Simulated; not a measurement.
## BN: field-gradient calculation

System: BN (2 atoms in the cell).
Method: DFT PBEsol, scalar-relativistic, plane waves, PAW, no spin polarisation.

The structure derives from a Materials Project entry. It belongs to a series of runs on one base structure; here: field gradients and polarisation.

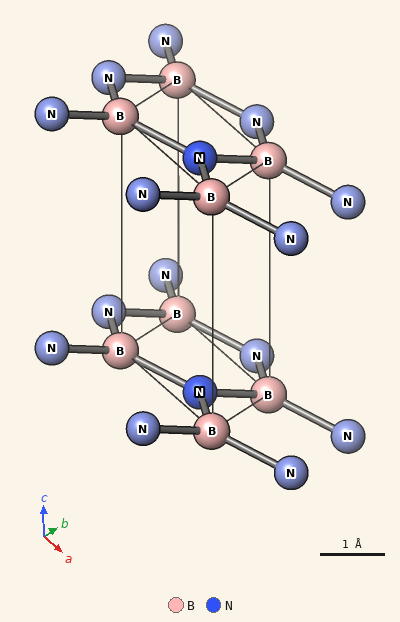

Figure 1. The structure (ball-and-stick view of the cell of the calculation, seen slightly off an axis; neighbours outside the cell are drawn fainter). Near neighbours in the crystal (not all of them lie inside the picture): B has 3 N at 1.45 Å; N has 3 B at 1.45 Å.

Key numbers:

| quantity | value |
| --- | --- |
| outcome | converged |
| space group (tolerance 0.01 Å) | R3m (160) |
| electrons treated | 8 |
| free energy | −533.7796 eV |
| Fermi energy | 4.113 eV |
| gap on the k-point mesh | 4.25 eV |
| pressure | 0.00 GPa |
| field gradient V_zz (10²¹ V/m²) | B 2.77, N −0.0308 |
| largest force (length of the vector) | under 0.001 eV/Å |
| hardware | 1 thread of Intel Xeon (Granite Rapids), 192 GiB of memory available, shared host |
| wall time | 8 s |
| peak memory | 0.43 GiB |

Remarks:

The program warns: the structure was made exactly symmetric.

Input file:
```yaml
crystal:
  lattice:
    - [2.494224071, 0.001536937, -0.2228945606]
    - [-1.2384763368, 2.1650289398, 0.2228555957]
    - [-0.934315222, -0.9056238666, 3.5529683517]
  atoms:
    - { symbol: B, position: [0.9908805793, 0.9913440608, -0.0063894388] }
    - { symbol: "N", position: [0.6572684207, 0.3245399392, 0.9931944388] }
basis:
  ecutwfc: 420
kpoints:
  mp_grid: { grid: [12, 12, 12] }
hamiltonian:
  xc: pbesol
scf:
  occupations: { method: fixed }
output:
  forces: true
  stress: true
  eigenvalues: true
  efg: {}
  polarization: {}
checkpoint:
  read: start.run
  write: ck
  compress: false
  write_wavefunctions: false
  write_every: 100000
```

Launched with:
```bash
dft run input.yaml --threads 1 --pin off --max-ram 3072MiB --backend cpu --events-out ev --progress --plain --runs-dir out
```

The program's output:
```
Warning: the atoms were moved onto the symmetric positions of the space group found under crystal.symmetry.tolerance 1.0e-5 (fractional; no operation is sought that the atoms, as they stand in a round, miss by more than twice it, and no atom is moved by as much as it), and the run uses the moved positions. Before a round's move an operation carried an atom to 1.98e-7 Å from where it should land, the largest such distance. Atom 0 (counting from 0) moved farthest, by 9.88e-8 Å; the longest move in fractions of the cell, of whichever atom, is 5.6e-3 of the tolerance, in 1 round. To run the atoms as typed, lower crystal.symmetry.tolerance until the operations that they miss are no longer found, or set crystal.symmetry.detect: false (a key that needs symmetry detection or time reversal refuses this as the deck is read). The positions used, in the order of the run's atom list: position: [0.99088053985, 0.9913440213500001, -0.0063894388]; position: [0.65726846015, 0.32453997864999995, 0.9931944388]; The lattice was moved too: crystal.lattice misses the space group found at crystal.symmetry.tolerance 1.0e-5 in a digit that the deck types, which is why this is a warning: making the lattice exact moves one of its numbers by a whole unit of that number's last typed decimal, or more. The operation that it misses by the most changes a squared length by the fraction 9.47e-6. The run uses the lattice that is a stretch of the typed one, with no rotation, onto the one that keeps every operation to a double's rounding (on a very oblique basis the stretch itself rounds by more); the deck's lattice vector that moved farthest moved by 8.78e-6 Å. To run the lattice as typed, set crystal.symmetry.tolerance under 9.47e-6, the least fraction by which an operation that the lattice misses changes a squared length (the same key also sets how far an atom may lie from its image, so lowering it can lose operations that the atoms keep only within it), or set crystal.symmetry.detect: false, as for the atoms. crystal.lattice made exact, in Å and degrees: [[2.494224384435877, 0.0015368130575494922, -0.2228916146676221], [-1.2384760734109221, 2.1650287295109183, 0.2228585416335786], [-0.9343113657706682, -0.9056165486600632, 3.5529654056675866]]. Pasted over the deck's crystal.lattice, beside positions in fractional coordinates, it runs the same cell (given as lengths and angles, that cell in the form's own orientation, a rigid turn of the misfit's size from the one run here, for which a checkpoint.post_process_only pass over this run's state can be refused: where this run relaxes nothing, give such a pass this deck's own crystal.lattice, as typed; behind a relaxation, as crystal.lattice, the state's own cell, identity.cell in its checkpoint.json), and a matrix so pasted ends this notice, except on a very skew basis of the lattice, where the rounding of the pasted numbers themselves can read as a misfit: the cell is then moved again, and that move is told again. The lattice as run is in this notice's lattice.as_run_ang field (Run.prep()["deck_notices"] in Python, the deck_notice line of an events file, deck_notices of dft run --dry-run=json, or deck_notices in record.json in the deck's checkpoint.write directory).
Engine: dft, x86_64-unknown-linux-gnu
Pseudopotentials: kind: paw
Pseudopotential: B, paw, valence charge 3, recommended cutoff 420 eV (normal), B.paw
Pseudopotential: N, paw, valence charge 5, recommended cutoff 420 eV (normal), N.paw
Functional definition: PBEsol
  exchange = pbesol_x
  correlation = pbesol_c
Crystal: 2 atoms, lattice volume = 18.995 Å³
Basis set: ecut = 420 eV, 371 PW (Γ), exchange–correlation on 36×36×54 points (8 copies of the dense FFT grid, shifted against one another)
Bands: 8, of which v1, the nominal top of the filled ones, is band 4 counted from 1 (3 counted from 0)
Symmetry: 2 space group operations
Space group: Cm (ITA 8), of the structure as read, at distance tolerance 2.7e-5 Å
k-points: 476 of 1728 (time reversal used)
Non-local potential: B, projectors of the file, l = 0: 2, l = 1: 2, l = 2: 1
Non-local potential: N, projectors of the file, l = 0: 2, l = 1: 2, l = 2: 1
PAW form: soft (Blöchl's): semilocal exchange-correlation on the pseudo side does not see the compensation charge
PAW frozen core: B, regenerated for the run's functional, and the local potential with it (the file was generated under x = pbe(κ = 0.804, μ = 0.2195149727645171), c = pbe(β = 0.06672455060314922))
PAW frozen core: N, regenerated for the run's functional, and the local potential with it (the file was generated under x = pbe(κ = 0.804, μ = 0.2195149727645171), c = pbe(β = 0.06672455060314922))
PAW one-centre angular grid: B, 110 points (default); XC on 64 Gauss nodes
PAW one-centre angular grid: N, 110 points (default); XC on 64 Gauss nodes
Initial density: read from a saved state, or passed on in memory by an earlier SCF of this step, an earlier step, the calling program or the single point that the run made first
Initial wavefunctions: pseudopotential atomic-orbital guess
Functional: x = pbesol(κ = 0.804, μ = 0.12345679012345678), c = pbesol(β = 0.046)
iter 1 solved again at ethr=5.94e-8 eV; its pass at ethr=3.10e-3 eV (dr2=4.75e-6 eV) is discarded
SCF iter   1: F=—  HF=-533.779644 eV  |F-HF|=—  |Δ(HF+E_count)|=         —  Δρ=3.98e-7  dr2=2.45e-11  ethr=5.94e-8  ⟨swp⟩=3.4  Hψ=32990  notcnv=0  defer=869
eigensolver tolerance schedule: the retry pair's looser diagonalisation over-reported the residual by 193529.78 of it (diagonalisation noise at an unbounded share of the residual, at the tolerance the schedule requests for it); recorded, not acted on — ethr = c·dr2/N_el stays at c = 1.0e-1
preconditioner: auto → none  [insulator: Δε(μ)=4.246 eV  Ē_g=18.336 eV  n_scr=2 (ndim 8)  ℏωp=24.1 eV  f_vac=0.025  ε∞_Penn≈2.7]
SCF iter   2: F=-533.779646 eV  HF=-533.779646 eV  |F-HF|=2.01e-11  |Δ(HF+E_count)|=   1.41e-6  Δρ=4.06e-7  dr2=2.68e-11  ethr=1.00e-12  ⟨swp⟩=7.0  Hψ=19430  notcnv=0
SCF 1 converged in 2 iterations: F = -533.779646 eV  dr2 = 2.68e-11
  greatest PAW one-centre occupation: 0.795 electrons in one spin orbital (limit 2), on the N atom at site 1 (counted from 0), in its partial waves of l = 0
NSCF: frozen V_eff on 478 k-points
SCF converged after 2 iterations
Free energy (F): -533.779646 eV
Harris-Foulkes:  -533.779646 eV  (|F-HF|=2.01e-11)
Internal energy: -533.779646 eV  (E = F + TS)
E sigma→0 (E₀):  -533.779646 eV
Fermi energy:    4.113176 eV
--- Per-component energies (eV) ---
  E_band       = -23.913217
  E_kinetic    = 182.684612
  E_local      = -372.523188  (includes V_loc(G=0)·N_el)
  E_nonlocal   = 57.989176
  E_hartree    = 122.252785
  E_xc         = -91.169902
  E_vxc        = -113.601375  (∫ρ·V_xc dr)
  E_paw        = -198.923367  (= ΣΔE_a)
  E_vpaw       = -22.968011  (= ΣTr[D̂ρ^β])
  E_aug_tail   = 0.000097  (compensation charges beyond the density's cutoff)
  E_ewald      = -234.132668
  E_core_change = 0.042810  (= ΣΔE_core)
  E_smearing   = -0.000000  (= −TS)
  E_closure    = 0.000000  (closes the sum)
  Σ components = -533.779646   (vs F -533.779646, Δ=0.00e0)
--- Forces (eV/Å), atoms counted from 1 ---
  atom   1  B     -0.00011869     0.00006879     0.00003959
  atom   2  N      0.00011887    -0.00006890    -0.00003792
  max |Σ_I F_I| component: 1.67e-6 eV/Å
--- Stress (GPa, compression-positive) ---
       -0.002104       0.001102      -0.003778
        0.001102      -0.000841       0.002190
       -0.003738       0.002166       0.000721
  P = ⅓ Tr σ = -0.0007 GPa (-0.007 kbar)
--- PAW observables at the nuclei: V_zz in 10²¹ V/m², potentials from the cell's mean, atoms counted from 1 ---
  atom   1  B  V_zz =    +2.773304   η = 0.0000   by run symmetry: allowed
            electrostatic potential = -321.617560 V   contact ρ = none
  atom   2  N  V_zz =    -0.030849   η = 0.0006   by run symmetry: allowed
            electrostatic potential = -511.231354 V   contact ρ = none
--- Band table (eV; the first three rows and the last of 476) ---
  k-point 0: bands = ["-13.5869", "-0.2747", "2.8314", "2.8314", "8.8973", "15.7316", "15.7324", "17.1061"]
  k-point 1: bands = ["-13.5741", "-0.4131", "2.8303", "2.8304", "9.1748", "15.7281", "15.7288", "17.0690"]
  k-point 2: bands = ["-13.5385", "-0.7642", "2.8280", "2.8282", "9.9336", "15.7187", "15.7192", "16.9603"]
  k-point 475: bands = ["-10.3484", "-4.7199", "-0.0112", "2.9714", "8.3591", "13.9529", "17.9269", "20.9611"]
--- Formal polarisation (Berry phase): one branch of a lattice of values; only differences between neighbouring runs are physical ---
  axis  mesh            electronic          ionic      p = total  spread (rad)  least overlap  resolved gap  δp at fixed H ≤   (phases in cycles; p mod 1; gap in eV; gap and δp judge the states as solved, not the mesh's step, its correction or the SCF's stop)
  b1    12×12×12        0.74221448     6.25898392     7.00119840      0.622015         0.9280        4.6298           1.2e-6
  b2    12×12×12       -0.59614207     4.59673196     4.00058989      0.552460         0.9239        4.6298           1.1e-6
  b3    12×12×12        0.05498441     4.94680388     5.00178829      0.016516         0.9873        4.6298           6.9e-7
  quantum along a1:   0.13183120 e/Å² =   211.216875 µC/cm²
  quantum along a2:   0.13183120 e/Å² =   211.216875 µC/cm²
  quantum along a3:   0.19919389 e/Å² =   319.143789 µC/cm²
  P = (  0.41245601,   0.21807838,   0.90034377) e/Å² = (  660.827384,   349.400092,  1442.509745) µC/cm²  (mod the quanta)
```
